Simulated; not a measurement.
# C₄H₆F₂O: one molecule under many settings, part 2 of 2

Gaussian basis; the settings change from run to run.

## (8) B3LYP/cc-pVDZ

Set apart from the defaults: charge +1, multiplicity 2, atoms shaken by 0.08 Å, a point charge of -1.00 e beside it.

The input, in.yaml:

```yaml
crystal:
  periodic: [false, false, false]
  atoms:
    - {symbol: F, position_ang: [-1.682958, 1.732672, 0.368896]}
    - {symbol: C, position_ang: [-1.089907, 0.295692, 0.361788]}
    - {symbol: C, position_ang: [-0.484155, -0.113553, -0.859506]}
    - {symbol: C, position_ang: [0.620871, -0.562650, -0.604797]}
    - {symbol: C, position_ang: [0.667487, -0.278332, 0.901075]}
    - {symbol: F, position_ang: [1.489604, 1.226089, 1.003624]}
    - {symbol: O, position_ang: [-0.488796, 0.003074, 1.330264]}
    - {symbol: H, position_ang: [-2.355617, -0.325930, 0.421207]}
    - {symbol: H, position_ang: [-0.296403, 1.037529, -1.472856]}
    - {symbol: H, position_ang: [-0.882760, -0.622969, -1.685586]}
    - {symbol: H, position_ang: [1.782121, -0.304908, -0.968848]}
    - {symbol: H, position_ang: [0.704939, -1.659336, -0.387942]}
    - {symbol: H, position_ang: [1.277117, -0.745197, 1.654767]}
basis:
  gaussian: {orbitals: cc-pVDZ, point_charges: [{charge: -1.00, position_ang: [4.517, 0.116, -0.878]}]}
total_charge: 1
magnetization: {spin_polarized: true, initial_magnetization: 1}
hamiltonian: {xc: {name: B3LYP}}
output: {forces: true}
```

Started as:

```sh
$ dft run in.yaml --threads 4 --pin off --events-out ev --progress --plain --max-ram 11315MiB
```

Standard output:

```text
Functional definition: B3LYP
  name "B3LYP"
  cite "Stephens, Devlin, Chabalowski & Frisch, J. Phys. Chem. 98, 11623 (1994) doi:10.1021/j100096a001"
  cite "Becke, Phys. Rev. A 38, 3098 (1988) doi:10.1103/PhysRevA.38.3098"
  cite "Lee, Yang & Parr, Phys. Rev. B 37, 785 (1988) doi:10.1103/PhysRevB.37.785"
  cite "Vosko, Wilk & Nusair, Can. J. Phys. 58, 1200 (1980) doi:10.1139/p80-159"
  parameter a0 = 0.2
  parameter ax = 0.72
  parameter ac = 0.81
  exchange = (1 - a0 - ax)*slater_x + ax*b88_x + a0*exact_x
  correlation = (1 - ac)*vwn_rpa_c + ac*lyp_c
1169 factors; integrals over basis functions are off by at most 1.2e-3 eV
mean field evaluation 1: about -11697.5496 eV, gradient 5.9e1 eV
mean field evaluation 2: about -11669.0798 eV, gradient 1.0e2 eV
mean field evaluation 4: about -11711.8041 eV, gradient 3.2e0 eV
mean field evaluation 8: about -11711.8733 eV, gradient 9.2e-1 eV
mean field evaluation 16: about -11712.1889 eV, gradient 7.3e-3 eV
mean field evaluation 32: about -11712.1889 eV, gradient 8.4e-5 eV
mean field -11712.18893374 eV, -430.4150045082 hartree, gradient 2.4e-5 eV, S^2 0.756985; 4 other end points of the search recorded, 0 dependent functions left out
the calculation of the forces begins
reference -11712.18914751 eV, -430.4150123641 hartree; 28, 27 occupied and 100, 101 virtual orbitals, 1169 factors
Total energy: -11712.18914751 eV, -430.4150123641 hartree
Atom 0 at    -1.682958     1.732672     0.368896 Å, force     1.543959    -3.136055     0.067286 eV/Å
Atom 1 at    -1.089907     0.295692     0.361788 Å, force   -15.772952     4.860406    -7.340815 eV/Å
Atom 2 at    -0.484155    -0.113553    -0.859506 Å, force   -11.200546     9.906318    -8.323574 eV/Å
Atom 3 at     0.620871    -0.562650    -0.604797 Å, force    18.358290    -6.921129     7.630255 eV/Å
Atom 4 at     0.667487    -0.278332     0.901075 Å, force     9.731846     1.560866     0.454195 eV/Å
Atom 5 at     1.489604     1.226089     1.003624 Å, force    -1.528112    -2.302922    -0.451768 eV/Å
Atom 6 at    -0.488796     0.003074     1.330264 Å, force     1.479683    -0.838396     9.630447 eV/Å
Atom 7 at    -2.355617    -0.325930     0.421207 Å, force     2.605073     1.395159    -0.274329 eV/Å
Atom 8 at    -0.296403     1.037529    -1.472856 Å, force    -0.739664    -2.206016     1.293158 eV/Å
Atom 9 at    -0.882760    -0.622969    -1.685586 Å, force    -2.319001    -0.517274    -1.401413 eV/Å
Atom 10 at     1.782121    -0.304908    -0.968848 Å, force    -2.023085    -0.310115     0.018169 eV/Å
Atom 11 at     0.704939    -1.659336    -0.387942 Å, force     0.221725    -0.555105    -1.322209 eV/Å
Atom 12 at     1.277117    -0.745197     1.654767 Å, force     0.577185    -0.726252    -0.020010 eV/Å
Dipole moment:     0.412506    -1.160985    -0.735573 e Å
```

Run time: 5.5 s. Hardware: 4 threads of Arm Neoverse V2, shared host.

Largest force 21.051 eV/Å, ⟨S²⟩ 0.757.

## (9) PBE0-DH/def2-TZVPP

This run has high accuracy.

The input, in.yaml:

```yaml
crystal:
  periodic: [false, false, false]
  atoms:
    - {symbol: F, position_ang: [-1.612072, 1.641658, 0.368029]}
    - {symbol: C, position_ang: [-1.246306, 0.319711, 0.299988]}
    - {symbol: C, position_ang: [-0.447764, 0.055085, -0.974425]}
    - {symbol: C, position_ang: [0.838425, -0.591512, -0.466966]}
    - {symbol: C, position_ang: [0.900590, -0.088878, 0.958601]}
    - {symbol: F, position_ang: [1.498312, 1.154351, 0.989491]}
    - {symbol: O, position_ang: [-0.417223, 0.005958, 1.377952]}
    - {symbol: H, position_ang: [-2.167212, -0.257416, 0.407603]}
    - {symbol: H, position_ang: [-0.253486, 1.013736, -1.455959]}
    - {symbol: H, position_ang: [-0.997065, -0.573363, -1.674109]}
    - {symbol: H, position_ang: [1.728165, -0.316353, -1.031441]}
    - {symbol: H, position_ang: [0.757754, -1.680477, -0.453653]}
    - {symbol: H, position_ang: [1.438183, -0.717402, 1.669790]}
basis:
  gaussian: {orbitals: def2-TZVPP}
hamiltonian: {xc: {name: PBE0-DH}}
accuracy: high
output: {forces: true}
```

The command is unchanged.

Standard output:

```text
Functional definition: PBE0-DH
  name "PBE0-DH"
  cite "Brémond & Adamo, J. Chem. Phys. 135, 024106 (2011) doi:10.1063/1.3604569"
  cite "Perdew, Burke & Ernzerhof, Phys. Rev. Lett. 77, 3865 (1996) doi:10.1103/PhysRevLett.77.3865"
  parameter a = 1/2
  parameter c = 1/8
  exchange = (1 - a)*pbe_x + a*exact_x
  correlation = (1 - c)*pbe_c + c*(mp2_os + mp2_ss)
5417 factors; integrals over basis functions are off by at most 1.7e-8 eV
mean field evaluation 1: about -11709.0489 eV, gradient 4.9e1 eV
mean field evaluation 2: about -11709.1899 eV, gradient 4.9e1 eV
mean field evaluation 4: about -11713.6995 eV, gradient 3.8e0 eV
mean field evaluation 8: about -11713.7293 eV, gradient 5.2e-1 eV
mean field evaluation 16: about -11713.7297 eV, gradient 1.0e-4 eV
mean field -11713.72973679 eV, -430.4716279757 hartree, gradient 5.5e-8 eV, S^2 0.000000; 0 other end points of the search recorded, 0 dependent functions left out
7 core orbitals not correlated: weight in the atoms' cores, before any rotation towards them, 1.000 or more for the frozen orbitals, at most 0.000 for the correlated occupied ones
reference -11713.72973859 eV, -430.4716280420 hartree; 21, 21 occupied and 273, 273 virtual orbitals, 5417 factors
second order -45.72432770 eV of doubles, -0.00000000 eV of singles
the calculation of the forces begins
Total energy: -11719.44527955 eV, -430.6816702983 hartree
Atom 0 at    -1.612072     1.641658     0.368029 Å, force     0.104387    -0.316160    -0.015164 eV/Å
Atom 1 at    -1.246306     0.319711     0.299988 Å, force    -0.011862     0.090582     0.098219 eV/Å
Atom 2 at    -0.447764     0.055085    -0.974425 Å, force    -0.016388     0.043026    -0.009745 eV/Å
Atom 3 at     0.838425    -0.591512    -0.466966 Å, force     0.022103    -0.014123     0.019882 eV/Å
Atom 4 at     0.900590    -0.088878     0.958601 Å, force    -0.016067     0.125704     0.057951 eV/Å
Atom 5 at     1.498312     1.154351     0.989491 Å, force    -0.163465    -0.297688    -0.020199 eV/Å
Atom 6 at    -0.417223     0.005958     1.377952 Å, force     0.087515     0.064805    -0.263276 eV/Å
Atom 7 at    -2.167212    -0.257416     0.407603 Å, force     0.162488     0.106574    -0.016921 eV/Å
Atom 8 at    -0.253486     1.013736    -1.455959 Å, force    -0.024148    -0.129483     0.078975 eV/Å
Atom 9 at    -0.997065    -0.573363    -1.674109 Å, force     0.074029     0.082212     0.104011 eV/Å
Atom 10 at     1.728165    -0.316353    -1.031441 Å, force    -0.127043    -0.028208     0.081795 eV/Å
Atom 11 at     0.757754    -1.680477    -0.453653 Å, force     0.000975     0.156073     0.008065 eV/Å
Atom 12 at     1.438183    -0.717402     1.669790 Å, force    -0.092524     0.116686    -0.123592 eV/Å
Dipole moment:     0.065060    -0.642600    -0.415293 e Å
```

Run time: 87 s. Hardware: 4 threads of Arm Neoverse V2, shared host; peak memory 3.1 GiB.

Largest force 0.340 eV/Å, dipole 3.69 D.

## (10) CAM-B3LYP/def2-mTZVPP

Options: high accuracy.

in.yaml: that of step 9 with these lines changed.

```diff
@@ -17,4 +17,4 @@
 basis:
-  gaussian: {orbitals: def2-TZVPP}
-hamiltonian: {xc: {name: PBE0-DH}}
+  gaussian: {orbitals: def2-mTZVPP}
+hamiltonian: {xc: {name: CAM-B3LYP}}
 accuracy: high
```

The command is unchanged.

Standard output:

```text
Functional definition: CAM-B3LYP
  name "CAM-B3LYP"
  cite "Yanai, Tew & Handy, Chem. Phys. Lett. 393, 51 (2004) doi:10.1016/j.cplett.2004.06.011"
  cite "Iikura, Tsuneda, Yanai & Hirao, J. Chem. Phys. 115, 3540 (2001) doi:10.1063/1.1383587"
  cite "Becke, Phys. Rev. A 38, 3098 (1988) doi:10.1103/PhysRevA.38.3098"
  cite "Lee, Yang & Parr, Phys. Rev. B 37, 785 (1988) doi:10.1103/PhysRevB.37.785"
  cite "Vosko, Wilk & Nusair, Can. J. Phys. 58, 1200 (1980) doi:10.1139/p80-159"
  parameter alpha = 0.19
  parameter beta = 0.46
  parameter omega = 0.33/bohr
  parameter ac = 0.81
  # Exact exchange under (alpha + beta erf(omega r))/r, Becke's under what is left of 1/r.
  exchange = (1 - alpha - beta)*b88_x + beta*b88_x_sr(omega) + alpha*exact_x + beta*exact_x_lr(omega)
  correlation = (1 - ac)*vwn5_c + ac*lyp_c
3887 factors; integrals over basis functions are off by at most 4.0e-9 eV
551 factors; integrals over basis functions are off by at most 1.6e-9 eV
mean field evaluation 1: about -11721.2608 eV, gradient 5.7e1 eV
mean field evaluation 2: about -11721.5976 eV, gradient 5.8e1 eV
mean field evaluation 4: about -11726.8580 eV, gradient 2.6e0 eV
mean field evaluation 8: about -11727.1275 eV, gradient 1.5e-1 eV
mean field evaluation 16: about -11727.1276 eV, gradient 1.4e-4 eV
mean field -11727.12757025 eV, -430.9639892740 hartree, gradient 5.2e-8 eV, S^2 0.000000; 0 other end points of the search recorded, 0 dependent functions left out
the calculation of the forces begins
reference -11727.12758973 eV, -430.9639899901 hartree; 28, 28 occupied and 150, 150 virtual orbitals, 3887 factors
Total energy: -11727.12758973 eV, -430.9639899901 hartree
Atom 0 at    -1.612072     1.641658     0.368029 Å, force    -0.066961     0.255932     0.005962 eV/Å
Atom 1 at    -1.246306     0.319711     0.299988 Å, force    -0.210551    -0.279239    -0.078039 eV/Å
Atom 2 at    -0.447764     0.055085    -0.974425 Å, force    -0.053752     0.071200    -0.127184 eV/Å
Atom 3 at     0.838425    -0.591512    -0.466966 Å, force     0.107064    -0.081237    -0.044117 eV/Å
Atom 4 at     0.900590    -0.088878     0.958601 Å, force     0.147064    -0.347796     0.109245 eV/Å
Atom 5 at     1.498312     1.154351     0.989491 Å, force     0.106057     0.234531    -0.001621 eV/Å
Atom 6 at    -0.417223     0.005958     1.377952 Å, force    -0.038655     0.014640     0.119649 eV/Å
Atom 7 at    -2.167212    -0.257416     0.407603 Å, force     0.050321     0.053564     0.002675 eV/Å
Atom 8 at    -0.253486     1.013736    -1.455959 Å, force    -0.008474    -0.022779     0.009176 eV/Å
Atom 9 at    -0.997065    -0.573363    -1.674109 Å, force     0.007255     0.011498     0.020816 eV/Å
Atom 10 at     1.728165    -0.316353    -1.031441 Å, force    -0.019983     0.004086     0.018315 eV/Å
Atom 11 at     0.757754    -1.680477    -0.453653 Å, force     0.004579     0.029692    -0.000284 eV/Å
Atom 12 at     1.438183    -0.717402     1.669790 Å, force    -0.023963     0.055908    -0.034594 eV/Å
Dipole moment:     0.068873    -0.659134    -0.427319 e Å
```

It took 12 s on 4 threads of Arm Neoverse V2, shared host; peak memory 1.2 GiB.

Largest force 0.393 eV/Å, dipole 3.79 D.

## (11) All runs side by side

| level | charge | multiplicity | geometry | functions | energy (eV) | time |
| --- | --- | --- | --- | --- | --- | --- |
| CCSD(T)/def2-SVP | 1 | 2 | relaxed | 128 | -11676.886 | 3 min |
| B3LYP/aug-cc-pVDZ | 0 | 1 | scaled | 215 | -11724.380 | 7.5 s |
| r2SCAN50/cc-pVTZ | -1 | 2 | shaken | 294 | -11689.958 | 13 s |
| RPBE/cc-pVTZ | 1 | 2 | shaken | 294 | -11710.355 | 7.5 s |
| SVWN5/aug-cc-pVTZ | 0 | 1 | relaxed | 460 | -11643.867 | 4.6 s |
| HF/aug-pcseg-2 | 0 | 1 | shaken | 460 | -11657.307 | 6 s |
| B3LYP/cc-pVDZ | 1 | 2 | shaken, point charge | 128 | -11712.189 | 5.5 s |
| PBE0-DH/def2-TZVPP | 0 | 1 | relaxed | 301 | -11719.445 | 87 s |
| CAM-B3LYP/def2-mTZVPP | 0 | 1 | relaxed | 178 | -11727.128 | 12 s |

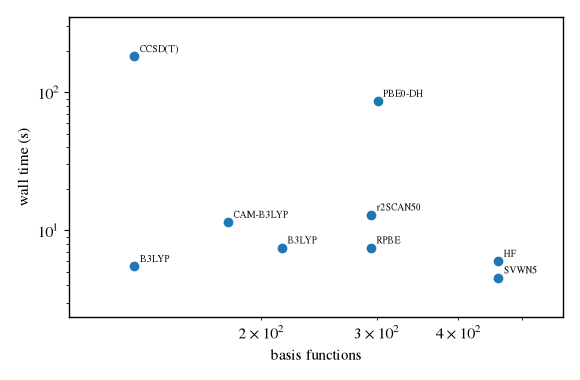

Wall time against the number of basis functions (shared host).

## (12) Results

What follows sums up all 2 parts.

| quantity | value |
| --- | --- |
| runs | 9 |
| quickest | SVWN5/aug-cc-pVTZ, 4.6 s |
| slowest | CCSD(T)/def2-SVP, 3 min |
| spread of total energies, same state and geometry | 83.3 eV |
| dipole, same state and geometry | 3.62 to 3.79 D |

Run time spans a factor of 40, from SVWN5/aug-cc-pVTZ to CCSD(T)/def2-SVP. The jobs differ in tasks and options as well as level. Total energies at one charge and spin differ by 83 eV between levels, so only differences within one level mean anything. At the PBE0-D4/def2-TZVP geometry and in the same state, the sound runs without point charges leave forces up to 0.62 eV/Å (SVWN5/aug-cc-pVTZ), against 39.6 eV/Å where the atoms were moved. At that geometry and state the dipole changes by 5 % between the lowest and highest value.
